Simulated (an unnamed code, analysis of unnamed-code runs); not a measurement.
**Na2WO4 (Fd-3m): Na_W, q = −2**

One charge state (−2) of a antisite in Na2WO4 (Fd-3m), run in a cell of 56 host atoms with 1 W taken out and 1 Na put in.

Main program and level: unnamed code; plane-wave PAW DFT, PBEsol; relaxation and single points of a defect supercell at fixed charge in a uniform background.

In doubt: warnings of the run leave room for a lower electronic state, so energies may not be the lowest and differences between runs may mislead.

### 1. Starting point

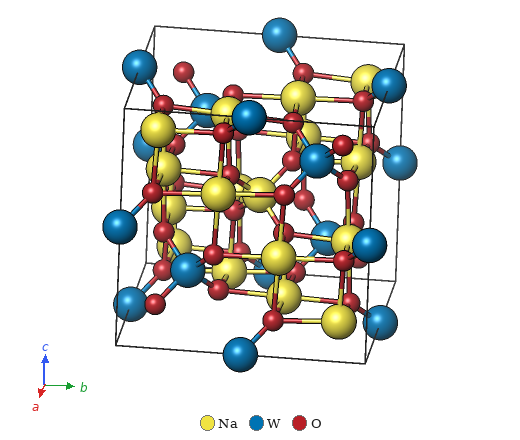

The cell as given, slightly off an axis (sodium yellow, tungsten blue, oxygen red). Some periodic images of atoms are drawn too.

The cell holds 56 atoms: 17 Na, 7 W and 32 O. Its edges and angles: a = 9.109 Å, b = 9.109 Å, c = 9.109 Å, α = 90.0°, β = 90.0°, γ = 90.0°. It derives from Na2WO4 (space group Fd-3m). Nearest the centre at fractional (0.500, 0.500, 0.500): Na24 at 0.00 Å, O53 at 1.79 Å, O47 at 1.79 Å, O52 at 1.79 Å, O42 at 1.79 Å, O32 at 3.75 Å, O25 at 3.75 Å, O26 at 3.75 Å. The cell carries charge −2.

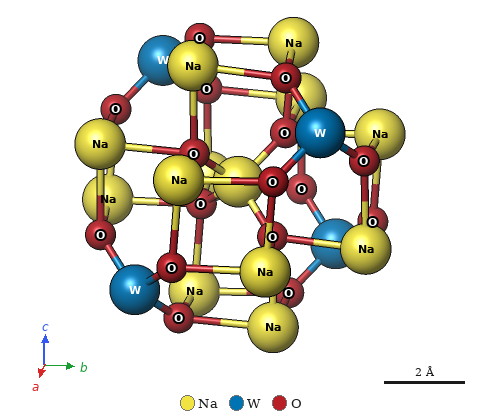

The atoms within 5 Å of the centre.

Known beforehand: the electronic dielectric constant, 2.86, and the static one, 6.10, from a response run on this crystal (DFPT, PBEsol) at that run's own cell.

The cell's shortest repeat is 9.1 Å.

The run is spin-polarised, with the moment locked to 1 μB.

### 2. Relaxing the atoms, PBEsol

Random displacements of about 0.05 Å break the site symmetry at the start, so that the relaxation can reach a distorted minimum if there is one. Forces are taken at the zone centre alone. The cell holds 2 electrons more than the neutral one, with a uniform background that keeps it neutral on the whole. The electron count is odd, so at least one spin is unpaired; this run locks the moment at 1 μB.

qm2_M1.relax_smeared/input.yaml reads:

```yaml
crystal:
  lattice:
    - [9.10882359, 0.0, 0.0]
    - [0.0, 9.10882359, 0.0]
    - [0.0, 0.0, 9.10882359]
  atoms:
    - { symbol: Na, position: [0.125, 0.375, 0.375] }
    - { symbol: Na, position: [0.125, 0.875, 0.875] }
    - { symbol: Na, position: [0.625, 0.375, 0.875] }
    - { symbol: Na, position: [0.625, 0.875, 0.375] }
    - { symbol: Na, position: [0.375, 0.125, 0.375] }
    - { symbol: Na, position: [0.375, 0.625, 0.875] }
    - { symbol: Na, position: [0.875, 0.125, 0.875] }
    - { symbol: Na, position: [0.875, 0.625, 0.375] }
    - { symbol: Na, position: [0.375, 0.375, 0.125] }
    - { symbol: Na, position: [0.375, 0.875, 0.625] }
    - { symbol: Na, position: [0.875, 0.375, 0.625] }
    - { symbol: Na, position: [0.875, 0.875, 0.125] }
    - { symbol: Na, position: [0.125, 0.125, 0.125] }
    - { symbol: Na, position: [0.125, 0.625, 0.625] }
    - { symbol: Na, position: [0.625, 0.125, 0.625] }
    - { symbol: Na, position: [0.625, 0.625, 0.125] }
    - { symbol: W, position: [0.25, 0.25, 0.75] }
    - { symbol: W, position: [0.25, 0.75, 0.25] }
    - { symbol: W, position: [0.75, 0.25, 0.25] }
    - { symbol: W, position: [0.75, 0.75, 0.75] }
    - { symbol: W, position: [0.0, 0.0, 0.5] }
    - { symbol: W, position: [0.0, 0.5, 0.0] }
    - { symbol: W, position: [0.5, 0.0, 0.0] }
    - { symbol: Na, position: [0.5, 0.5, 0.5] }
    - { symbol: O, position: [0.36327612, 0.13672388, 0.63672388] }
    - { symbol: O, position: [0.36327612, 0.63672388, 0.13672388] }
    - { symbol: O, position: [0.86327612, 0.13672388, 0.13672388] }
    - { symbol: O, position: [0.86327612, 0.63672388, 0.63672388] }
    - { symbol: O, position: [0.13672388, 0.36327612, 0.63672388] }
    - { symbol: O, position: [0.13672388, 0.86327612, 0.13672388] }
    - { symbol: O, position: [0.63672388, 0.36327612, 0.13672388] }
    - { symbol: O, position: [0.63672388, 0.86327612, 0.63672388] }
    - { symbol: O, position: [0.13672388, 0.13672388, 0.86327612] }
    - { symbol: O, position: [0.13672388, 0.63672388, 0.36327612] }
    - { symbol: O, position: [0.63672388, 0.13672388, 0.36327612] }
    - { symbol: O, position: [0.63672388, 0.63672388, 0.86327612] }
    - { symbol: O, position: [0.36327612, 0.36327612, 0.86327612] }
    - { symbol: O, position: [0.36327612, 0.86327612, 0.36327612] }
    - { symbol: O, position: [0.86327612, 0.36327612, 0.36327612] }
    - { symbol: O, position: [0.86327612, 0.86327612, 0.86327612] }
    - { symbol: O, position: [0.38672388, 0.11327612, 0.11327612] }
    - { symbol: O, position: [0.38672388, 0.61327612, 0.61327612] }
    - { symbol: O, position: [0.88672388, 0.11327612, 0.61327612] }
    - { symbol: O, position: [0.88672388, 0.61327612, 0.11327612] }
    - { symbol: O, position: [0.11327612, 0.38672388, 0.11327612] }
    - { symbol: O, position: [0.11327612, 0.88672388, 0.61327612] }
    - { symbol: O, position: [0.61327612, 0.38672388, 0.61327612] }
    - { symbol: O, position: [0.61327612, 0.88672388, 0.11327612] }
    - { symbol: O, position: [0.11327612, 0.11327612, 0.38672388] }
    - { symbol: O, position: [0.11327612, 0.61327612, 0.88672388] }
    - { symbol: O, position: [0.61327612, 0.11327612, 0.88672388] }
    - { symbol: O, position: [0.61327612, 0.61327612, 0.38672388] }
    - { symbol: O, position: [0.38672388, 0.38672388, 0.38672388] }
    - { symbol: O, position: [0.38672388, 0.88672388, 0.88672388] }
    - { symbol: O, position: [0.88672388, 0.38672388, 0.88672388] }
    - { symbol: O, position: [0.88672388, 0.88672388, 0.38672388] }
  host:
    repeats: [1, 1, 1]
    atoms:
      - { symbol: Na, position: [0.125, 0.375, 0.375] }
      - { symbol: Na, position: [0.125, 0.875, 0.875] }
      # ... 54 more atoms of the perfect host
total_charge: -2
basis:
  ecutwfc: 420
  xc_grid: 2
hamiltonian:
  xc: pbesol
  pseudopotentials: { kind: paw, paw: { folder: soft_1 }, xc_functional: pbe }
kpoints:
  mp_grid: { grid: [1, 1, 1] }
magnetization:
  spin_polarized: true
  initial_magnetization: 1
  spin_locking: { lock_magnetization: hard }
scf:
  occupations: { method: fermi_dirac, width: 0.01 }
  max_iter: 80
output:
  forces: true
  charged_corrections:
    epsilon: 2.86
    static_epsilon: 6.1
    defect_position: [0.5, 0.5, 0.5]
relax:
  f_tol: 0.01
  max_steps: 80
  random_displacement: { amplitude: 0.05, seed: 8249 }
checkpoint:
  write: "../qm2_M1.relax_smeared.run"
  compress: false
  write_wavefunctions: true
  write_every: 100000
```

Command:

```console
$ dft run input.yaml --threads 4 --pin off --max-ram 11304MiB --backend cpu --events-out ev --progress --plain --runs-dir out
```

Numbers of over 12 decimals in the logs are rounded to 6 here.

Output:

```text
[... repeated set-up lines and file paths are left out, and long positions are rounded to six places ...]
Engine: dft, aarch64-unknown-linux-gnu
Pseudopotentials: kind: paw
Pseudopotential: Na, paw, valence charge 9, recommended cutoff 420 eV (normal), soft_1/Na.paw
Pseudopotential: W, paw, valence charge 14, recommended cutoff 420 eV (normal), soft_1/W.paw
Pseudopotential: O, paw, valence charge 6, recommended cutoff 420 eV (normal), soft_1/O.paw
Functional definition: PBEsol
  exchange = pbesol_x
  correlation = pbesol_c
Crystal: 56 atoms, lattice volume = 755.765 Å³
Basis set: ecut = 420 eV, 14771 PW (Γ), exchange–correlation on 128×128×128 points (8 copies of the dense FFT grid, shifted against one another)
Bands: 279, of which v1, the nominal top of the filled ones, is band 223 counted from 1 (222 counted from 0)
Symmetry: 1 space group operations
k-points: 1
Non-local potential: Na, projectors of the file, l = 0: 3, l = 1: 2, l = 2: 1
Non-local potential: W, projectors of the file, l = 0: 3, l = 1: 2, l = 2: 2, l = 3: 1
Non-local potential: O, projectors of the file, l = 0: 2, l = 1: 2, l = 2: 1
PAW form: soft (Blöchl's): semilocal exchange-correlation on the pseudo side does not see the compensation charge
PAW frozen core: Na, regenerated for the run's functional, and the local potential with it (the file was generated under x = pbe(κ = 0.804, μ = 0.219515), c = pbe(β = 0.066725))
PAW frozen core: W, regenerated for the run's functional, and the local potential with it (the file was generated under x = pbe(κ = 0.804, μ = 0.219515), c = pbe(β = 0.066725))
PAW frozen core: O, regenerated for the run's functional, and the local potential with it (the file was generated under x = pbe(κ = 0.804, μ = 0.219515), c = pbe(β = 0.066725))
PAW one-centre angular grid: Na, 110 points (default); XC on 64 Gauss nodes
PAW one-centre angular grid: W, 590 points (default); XC on 64 Gauss nodes
PAW one-centre angular grid: O, 110 points (default); XC on 64 Gauss nodes
Initial density: superposition of atomic densities (chi_scale 0.1, normalization cell, long waves kept (reshape's long-wave potential 0.33 eV rms))
Starting moments: Σ|m| = 1 μB on 56 of 56 sites
Initial wavefunctions: pseudopotential atomic-orbital guess
Functional: x = pbesol(κ = 0.804, μ = 0.123457), c = pbesol(β = 0.046)
SCF iter   1: F=—  HF=-114825.762164 eV  |F-HF|=—  |Δ(HF+E_count)|=         —  Δρ=4.67e-2 (↑4.67e-2 ↓4.67e-2)  dr2=1.36e2  dr2_m=7.59e-2  M=1.000 μB ∫|m|=1.447 μB  β_m=0.30  ethr=3.10e-3  ⟨swp⟩=6.0  Hψ=1982  notcnv=0
preconditioner: auto → Resta (q_TF=auto, 2.498 Å⁻¹)  ε∞=4.3  [insulator: Δε(μ)=0.024 eV  Ē_g=11.842 eV  σ=0.010 eV  W_gap=0.53  n_scr=202 (ndim 8)  ℏωp=21.5 eV  f_vac=0.000  D(μ)=77.43/eV (n_scr^D=1020)  ε∞_Penn≈4.3]
spin=Collinear: Resta preconditioning applied to the charge; magnetization (m = ρ↑ − ρ↓) channel mixes plain (no charge-response kernel on spin).
SCF iter   2: F=—  HF=-114828.166022 eV  |F-HF|=—  |Δ(HF+E_count)|=    2.40e0  Δρ=3.06e-2 (↑3.01e-2 ↓3.06e-2)  dr2=5.29e1  dr2_m=4.64e-1  M=1.000 μB ∫|m|=2.037 μB  β_m=0.52  ethr=3.10e-3  ⟨swp⟩=3.0  Hψ=1080  notcnv=0  defer=92
SCF iter   3: F=—  HF=-114847.780251 eV  |F-HF|=—  |Δ(HF+E_count)|=    1.96e1  Δρ=1.13e-2 (↑1.13e-2 ↓1.09e-2)  dr2=6.42e0  dr2_m=1.11e-1  M=1.000 μB ∫|m|=2.278 μB  β_m=0.59  ethr=3.10e-3  ⟨swp⟩=3.0  Hψ=1070  notcnv=0  defer=97
SCF iter   4: F=—  HF=-114847.898452 eV  |F-HF|=—  |Δ(HF+E_count)|=   1.18e-1  Δρ=4.84e-3 (↑4.73e-3 ↓4.84e-3)  dr2=9.54e-1  dr2_m=1.24e-2  M=1.000 μB ∫|m|=2.328 μB  β_m=0.73  ethr=1.44e-3  ⟨swp⟩=5.0  Hψ=861  notcnv=0  defer=97
SCF iter   5: F=—  HF=-114847.988817 eV  |F-HF|=—  |Δ(HF+E_count)|=   9.04e-2  Δρ=2.00e-3 (↑1.83e-3 ↓2.00e-3)  dr2=1.37e-1  dr2_m=5.01e-3  M=1.000 μB ∫|m|=2.307 μB  β_m=0.86  ethr=2.14e-4  ⟨swp⟩=3.5  Hψ=846  notcnv=0  defer=97
SCF iter   6: F=—  HF=-114848.018840 eV  |F-HF|=—  |Δ(HF+E_count)|=         —  Δρ=2.66e-3 (↑2.66e-3 ↓2.65e-3)  dr2=3.18e-2  dr2_m=3.48e-2  M=1.000 μB ∫|m|=2.308 μB  β_m=0.86  ethr=3.07e-5  ⟨swp⟩=5.0  Hψ=792  notcnv=0  defer=97
SCF iter   7: F=—  HF=-114848.187742 eV  |F-HF|=—  |Δ(HF+E_count)|=         —  Δρ=1.07e-2 (↑1.07e-2 ↓8.63e-3)  dr2=2.81e-1  dr2_m=4.70e-1  M=1.000 μB ∫|m|=2.608 μB  β_m=1.00  ethr=7.15e-6  ⟨swp⟩=2.0  Hψ=895  notcnv=0  defer=97  κ⁻¹=7.5e-4(r=4)
SCF iter   8: F=—  HF=-114848.099373 eV  |F-HF|=—  |Δ(HF+E_count)|=   8.84e-2  Δρ=2.75e-3 (↑2.47e-3 ↓2.75e-3)  dr2=4.05e-2  dr2_m=3.44e-2  M=1.000 μB ∫|m|=2.719 μB  β_m=0.86  ethr=1.12e-5  ⟨swp⟩=5.0  Hψ=1103  notcnv=0  defer=97
SCF iter   9: F=—  HF=-114848.104239 eV  |F-HF|=—  |Δ(HF+E_count)|=   4.87e-3  Δρ=1.65e-3 (↑1.65e-3 ↓1.37e-3)  dr2=1.46e-2  dr2_m=1.06e-2  M=1.000 μB ∫|m|=2.760 μB  β_m=0.93  ethr=9.09e-6  ⟨swp⟩=4.0  Hψ=918  notcnv=0  defer=97
SCF iter  10: F=—  HF=-114848.108166 eV  |F-HF|=—  |Δ(HF+E_count)|=   3.93e-3  Δρ=1.19e-3 (↑9.85e-4 ↓1.19e-3)  dr2=9.58e-3  dr2_m=3.98e-3  M=1.000 μB ∫|m|=2.800 μB  β_m=0.97  ethr=3.28e-6  ⟨swp⟩=5.0  Hψ=1005  notcnv=0  defer=97
SCF iter  11: F=—  HF=-114848.110783 eV  |F-HF|=—  |Δ(HF+E_count)|=   2.62e-3  Δρ=9.60e-4 (↑7.98e-4 ↓9.60e-4)  dr2=6.26e-3  dr2_m=2.71e-3  M=1.000 μB ∫|m|=2.825 μB  β_m=0.89  ethr=2.15e-6  ⟨swp⟩=4.0  Hψ=880  notcnv=0  defer=97
SCF iter  12: F=—  HF=-114848.114850 eV  |F-HF|=—  |Δ(HF+E_count)|=   4.07e-3  Δρ=8.23e-4 (↑5.53e-4 ↓8.23e-4)  dr2=2.88e-3  dr2_m=1.95e-3  M=1.000 μB ∫|m|=2.846 μB  β_m=0.99  ethr=1.41e-6  ⟨swp⟩=4.5  Hψ=1127  notcnv=0  defer=97
SCF iter  13: F=—  HF=-114848.117451 eV  |F-HF|=—  |Δ(HF+E_count)|=   2.60e-3  Δρ=7.35e-4 (↑3.99e-4 ↓7.35e-4)  dr2=2.06e-3  dr2_m=1.39e-3  M=1.000 μB ∫|m|=2.863 μB  β_m=1.00  ethr=6.48e-7  ⟨swp⟩=4.5  Hψ=1086  notcnv=0  defer=97
SCF iter  14: F=—  HF=-114848.119639 eV  |F-HF|=—  |Δ(HF+E_count)|=   2.19e-3  Δρ=6.68e-4 (↑3.15e-4 ↓6.68e-4)  dr2=1.54e-3  dr2_m=1.08e-3  M=1.000 μB ∫|m|=2.872 μB  β_m=1.00  ethr=4.63e-7  ⟨swp⟩=3.0  Hψ=984  notcnv=0  defer=97
SCF iter  15: F=—  HF=-114848.121425 eV  |F-HF|=—  |Δ(HF+E_count)|=   1.79e-3  Δρ=6.50e-4 (↑2.98e-4 ↓6.50e-4)  dr2=1.48e-3  dr2_m=1.08e-3  M=1.000 μB ∫|m|=2.882 μB  β_m=1.00  ethr=3.46e-7  ⟨swp⟩=3.0  Hψ=1072  notcnv=0  defer=97
SCF iter  16: F=—  HF=-114848.122155 eV  |F-HF|=—  |Δ(HF+E_count)|=         —  Δρ=5.61e-4 (↑2.36e-4 ↓5.61e-4)  dr2=1.01e-3  dr2_m=7.57e-4  M=1.000 μB ∫|m|=2.885 μB  β_m=1.00  ethr=3.34e-7  ⟨swp⟩=2.0  Hψ=863  notcnv=0  defer=97
Mixer restart at iter 16: flushing history
[...]
SCF iter   1: F=—  HF=-114853.258392 eV  |F-HF|=—  |Δ(HF+E_count)|=         —  Δρ=8.69e-4 (↑7.85e-4 ↓8.69e-4)  dr2=5.95e-3  dr2_m=1.56e-3  M=1.000 μB ∫|m|=2.976 μB  β_m=0.65  ethr=1.41e-5  ⟨swp⟩=5.5  Hψ=1260  notcnv=0  defer=92
SCF iter   2: F=—  HF=-114853.260125 eV  |F-HF|=—  |Δ(HF+E_count)|=   1.73e-3  Δρ=3.43e-4 (↑3.43e-4 ↓3.32e-4)  dr2=1.15e-3  dr2_m=2.43e-4  M=1.000 μB ∫|m|=2.978 μB  β_m=0.62  ethr=1.34e-6  ⟨swp⟩=2.0  Hψ=901  notcnv=0  defer=92
SCF iter   3: F=—  HF=-114853.260274 eV  |F-HF|=—  |Δ(HF+E_count)|=   1.49e-4  Δρ=1.11e-4 (↑1.11e-4 ↓1.06e-4)  dr2=1.45e-4  dr2_m=2.61e-5  M=1.000 μB ∫|m|=2.978 μB  β_m=0.63  ethr=2.59e-7  ⟨swp⟩=2.0  Hψ=820  notcnv=0  defer=92
SCF iter   4: F=—  HF=-114853.260272 eV  |F-HF|=—  |Δ(HF+E_count)|=   1.52e-6  Δρ=4.28e-5 (↑3.65e-5 ↓4.28e-5)  dr2=1.88e-5  dr2_m=5.95e-6  M=1.000 μB ∫|m|=2.978 μB  β_m=0.81  ethr=3.26e-8  ⟨swp⟩=2.0  Hψ=907  notcnv=0  defer=92
SCF iter   5: F=—  HF=-114853.260274 eV  |F-HF|=—  |Δ(HF+E_count)|=   1.64e-6  Δρ=1.52e-5 (↑1.31e-5 ↓1.52e-5)  dr2=3.35e-6  dr2_m=6.26e-7  M=1.000 μB ∫|m|=2.977 μB  β_m=0.91  ethr=4.22e-9  ⟨swp⟩=2.0  Hψ=817  notcnv=0  defer=92
SCF iter   6: F=—  HF=-114853.260274 eV  |F-HF|=—  |Δ(HF+E_count)|=   5.62e-7  Δρ=1.28e-5 (↑9.52e-6 ↓1.28e-5)  dr2=1.66e-6  dr2_m=3.22e-7  M=1.000 μB ∫|m|=2.977 μB  β_m=0.91  ethr=7.53e-10  ⟨swp⟩=2.0  Hψ=755  notcnv=0  defer=92
SCF iter   7: F=—  HF=-114853.260275 eV  |F-HF|=—  |Δ(HF+E_count)|=   4.84e-7  Δρ=7.71e-6 (↑5.16e-6 ↓7.71e-6)  dr2=3.10e-7  dr2_m=1.70e-7  M=1.000 μB ∫|m|=2.977 μB  β_m=0.96  ethr=3.72e-10  ⟨swp⟩=2.0  Hψ=755  notcnv=0  defer=92
SCF iter   8: F=—  HF=-114853.260275 eV  |F-HF|=—  |Δ(HF+E_count)|=   1.11e-7  Δρ=4.53e-6 (↑2.16e-6 ↓4.53e-6)  dr2=8.24e-8  dr2_m=4.85e-8  M=1.000 μB ∫|m|=2.977 μB  β_m=0.98  ethr=6.96e-11  ⟨swp⟩=2.0  Hψ=817  notcnv=0  defer=92
SCF iter   9: F=—  HF=-114853.260275 eV  |F-HF|=—  |Δ(HF+E_count)|=   4.24e-8  Δρ=2.51e-6 (↑2.51e-6 ↓2.01e-6)  dr2=5.70e-8  dr2_m=2.01e-8  M=1.000 μB ∫|m|=2.977 μB  β_m=0.99  ethr=1.85e-11  ⟨swp⟩=2.5  Hψ=878  notcnv=0  defer=92
SCF iter  10: F=—  HF=-114853.260275 eV  |F-HF|=—  |Δ(HF+E_count)|=   2.51e-8  Δρ=4.10e-6 (↑1.59e-6 ↓4.10e-6)  dr2=3.09e-7  dr2_m=2.53e-8  M=1.000 μB ∫|m|=2.977 μB  β_m=0.97  ethr=1.28e-11  ⟨swp⟩=2.0  Hψ=842  notcnv=0  defer=92
SCF iter  11: F=—  HF=-114853.260275 eV  |F-HF|=—  |Δ(HF+E_count)|=   4.71e-9  Δρ=2.60e-6 (↑2.60e-6 ↓2.16e-6)  dr2=2.06e-7  dr2_m=1.37e-8  M=1.000 μB ∫|m|=2.977 μB  β_m=0.98  ethr=1.28e-11  ⟨swp⟩=2.0  Hψ=755  notcnv=0  defer=92
SCF iter  12: F=-114853.260275 eV  HF=-114853.260275 eV  |F-HF|=5.51e-8  |Δ(HF+E_count)|=   4.05e-9  Δρ=2.02e-6 (↑3.79e-7 ↓2.02e-6)  dr2=6.41e-8  dr2_m=6.48e-9  M=1.000 μB ∫|m|=2.977 μB  ethr=1.28e-11  ⟨swp⟩=1.0  Hψ=1230  notcnv=0
SCF 9 converged in 12 iterations: F = -114853.260275 eV  dr2 = 6.41e-8
relax step   9: F+E_penalty+E_count = -114853.26027493 eV  Δ(F+E_penalty+E_count) = -1.245e-3 eV  max|allowed force component| = 9.775e-3 eV/Å  Δτ_max = 0.0120 Å  (12 SCF iters, accepted)
NSCF: frozen V_eff on 1 k-points
the band table was solved once a step of the walk had ended and its energy, with any forces and stress, was formed, with the checks that follow a solve (2058 applications of the Hamiltonian). They found nothing against the state; [...]
SCF converged after 12 iterations
Stability checked in part: among states of this total moment the steps that led to this state did not find it unstable. No probe was made; neither looks for a lower state of another moment (fixed_total_moment; see scf.lower_state_search)
Magnetization: 1.0000 μB (223.0000 up, 222.0000 down)
Absolute magnetization: 2.9902 μB (∫|ρ↑−ρ↓|, with the PAW one-centre terms)
Spin contamination: 1.0126 ħ² per cell (⟨S²⟩ above its minimum at these occupations)
Per-site moments (μB) at R_I (Å): [(0.00109853, 0.890668), (1.7253091234768947e-7, 0.973441), (-0.00160525, 0.896778), [... 53 left out ...]
Free energy (F): -114853.260275 eV
Harris-Foulkes:  -114853.260275 eV  (|F-HF|=5.51e-8)
Internal energy: -114853.260275 eV  (E = F + TS)
E sigma→0 (E₀):  -114853.260275 eV
Entropy (-TS):   -0.000000 eV (-0.000 meV/atom)
Fermi energy:    5.938150 (↑ 5.789458, ↓ 6.022395) eV
--- Per-component energies (eV) ---
  E_band       = -5846.318917
  E_kinetic    = 10245.328125
  E_local      = -42727.595237  (includes V_loc(G=0)·N_el)
  E_nonlocal   = 6284.240073
  E_hartree    = 14928.266396
  E_xc         = -4742.199896
  E_vxc        = -5317.506073  (∫ρ·V_xc dr)
  E_paw        = -68995.700763  (= ΣΔE_a)
  E_vpaw       = -4187.344301  (= ΣTr[D̂ρ^β])
  E_aug_tail   = 0.026450  (compensation charges beyond the density's cutoff)
  E_ewald      = -29849.237435
  E_core_change = 3.612012  (= ΣΔE_core)
  E_smearing   = -0.000000  (= −TS)
  E_closure    = -0.000000  (closes the sum)
  E_deformation_potential = -27.598145  (in the stress; not in F)
  Σ components = -114853.260275   (vs F -114853.260275, Δ=0.00e0)
--- Forces (eV/Å), atoms counted from 1 ---
  atom   1  Na    -0.00007079     0.00078748    -0.00055302
  atom   2  Na    -0.00187710     0.00128156    -0.00020040
  [... 21 atoms left out ...]
  atom  24  Na    -0.00021354    -0.00106517    -0.00517917
  atom  25  O     -0.00452825    -0.00134921     0.00292579
  atom  26  O     -0.00315233     0.00125489    -0.00705243
  [... 5 atoms left out ...]
  atom  32  O     -0.00220603    -0.00363252    -0.00217839
  [... 1 atom left out ...]
  atom  34  O      0.00045476    -0.00246421     0.00044211
  atom  35  O     -0.00095300     0.00147804     0.00285247
  [... 6 atoms left out ...]
  atom  42  O     -0.00223614     0.00137870     0.00500392
  [... 4 atoms left out ...]
  atom  47  O     -0.00381060     0.00370292    -0.00003056
  [... 4 atoms left out ...]
  atom  52  O     -0.00029429     0.00058337     0.00116443
  atom  53  O      0.00043928    -0.00213437    -0.00014762
  [... 3 atoms left out ...]
  max |Σ_I F_I| component: 3.44e-5 eV/Å
--- Charged-cell corrections in eV (Makov–Payne, q = -2.000 e, ε = 6.100) ---
  F (periodic)     = -114853.260275  (uncorrected; the corrections below are reported, never added to it)
  E_corr1          = +1.470600  (monopole, q²α_M/2εL)
  F Makov-Payne    = -114851.789675  (F + E_corr1; no measured alignment; for a localised charge, not one spread in a band: unchecked)
  no potential alignment in this run, which stands beside a crystal: run the host's input off dft write-host-input, and read the two finished runs by dft place-levels (neither reads a slab, a wire or a sheet, whose cell leaves a vacuum)
--- Band table (eV) ---
  k-point 0 ↑: bands = ["-69.2952", "-69.2487", "-69.2486", "-69.2334", [... 271 left out ...] "14.0094", "14.0356", "14.0685", "14.1853"]
  k-point 0 ↓: bands = ["-69.2952", "-69.2487", "-69.2486", "-69.2339", [... 271 left out ...] "14.0260", "14.0443", "14.0728", "14.2024"]
--- Relaxed structure (9 steps of the walk, 8 accepted, 0 SCFs on fresh bases) ---
  F+E_penalty+E_count = -114853.26027493 eV   max|allowed force component| = 9.775e-3 eV/Å
  atoms:
    - { symbol: Na, position: [0.120897, 0.374556, 0.374993] }
    - { symbol: Na, position: [0.126432, 0.872788, 0.874112] }
    [... 21 atoms left out ...]
    - { symbol: Na, position: [0.513789, 0.485530, 0.485972] }
    - { symbol: O, position: [0.358168, 0.127496, 0.642375] }
    - { symbol: O, position: [0.357453, 0.641813, 0.128270] }
    [... 5 atoms left out ...]
    - { symbol: O, position: [0.640613, 0.866784, 0.640299] }
    [... 1 atom left out ...]
    - { symbol: O, position: [0.131376, 0.639482, 0.359023] }
    - { symbol: O, position: [0.636677, 0.135033, 0.364031] }
    [... 6 atoms left out ...]
    - { symbol: O, position: [0.375499, 0.623855, 0.624601] }
    [... 4 atoms left out ...]
    - { symbol: O, position: [0.641751, 0.357508, 0.642388] }
    [... 4 atoms left out ...]
    - { symbol: O, position: [0.640491, 0.642234, 0.359965] }
    - { symbol: O, position: [0.356948, 0.358861, 0.360049] }
    [... 3 atoms left out ...]
```

Wall time 4.9 min (4 threads of Arm Neoverse V1, shared host); peak memory 1.6 GiB.

(Part 1 of 2 ends here.)

[Logs are printed without paths, hosts, clocks, repeated set-up lines and the standing remarks that a program may print on its own settings, such as how far it seeks lower states.]

[Hosts, paths, dates, database ids (printed as entryN), source tags and the programs' standing remarks are cut or masked in the printed files.]

[A defect's name tells the site on which it was built; relaxed atoms can leave that site.]

[For some hosts the program warned that the k-mesh of the response run may be too coarse for force constants and the static dielectric constant; such warnings are not shown here.]
